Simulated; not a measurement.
# TiSe₂: zone-centre modes as displacements

TiSe₂ in the trigonal space group P3̄m1, with a = 3.537 Å and c = 6.708 Å. Drawn are two of the zone-centre modes. The arrows give direction and relative size of each atom's displacement. Modes computed with PBE in Quantum ESPRESSO and phonopy by finite displacements in a 2 × 2 × 1 supercell, at the computed lattice constants.

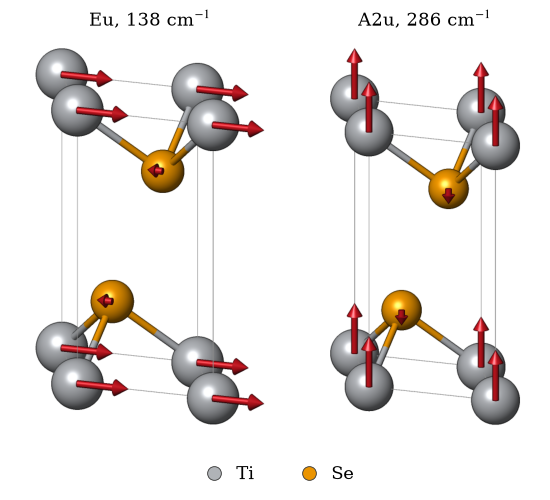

The Eu mode at 138 cm⁻¹ is twofold, so the motion can also point elsewhere; in it Ti has 77 % of the kinetic energy. The A2u mode at 286 cm⁻¹: Ti has 77 % of the kinetic energy.

Its layers are held together partly by dispersion forces, which PBE leaves out, so spacings and soft modes between them are uncertain. Below a transition temperature real TiSe₂ is distorted by a charge-density wave; this is the undistorted cell.

Measured cost of this study's runs, whether or not they are used above (Quantum ESPRESSO's pw.x, PBE, TiSe2, cutoff 40 Ry), on shared hosts:

| run | atoms | k-mesh | supercell | hardware | runs | wall time |
| --- | --- | --- | --- | --- | --- | --- |
| SCF | 3 | 6×6×4 | – | 8 MPI ranks of Arm Neoverse V1 | 1 | 3.3 s |
| cell relaxation | 3 | 12×12×6 | – | 8 MPI ranks of Arm Neoverse V1 | 1 | 2.6 min |
| SCF | 3 | 12×12×6 | – | 8 MPI ranks of Arm Neoverse V1 | 1 | 18 s |
| SCF | 12 in the unit cell | 5×5×5 | 2×2×1 | 2 MPI ranks of Arm Neoverse V1 | 2 | 19 to 20 min each |

[This study's Quantum ESPRESSO runs used version 7.5.]
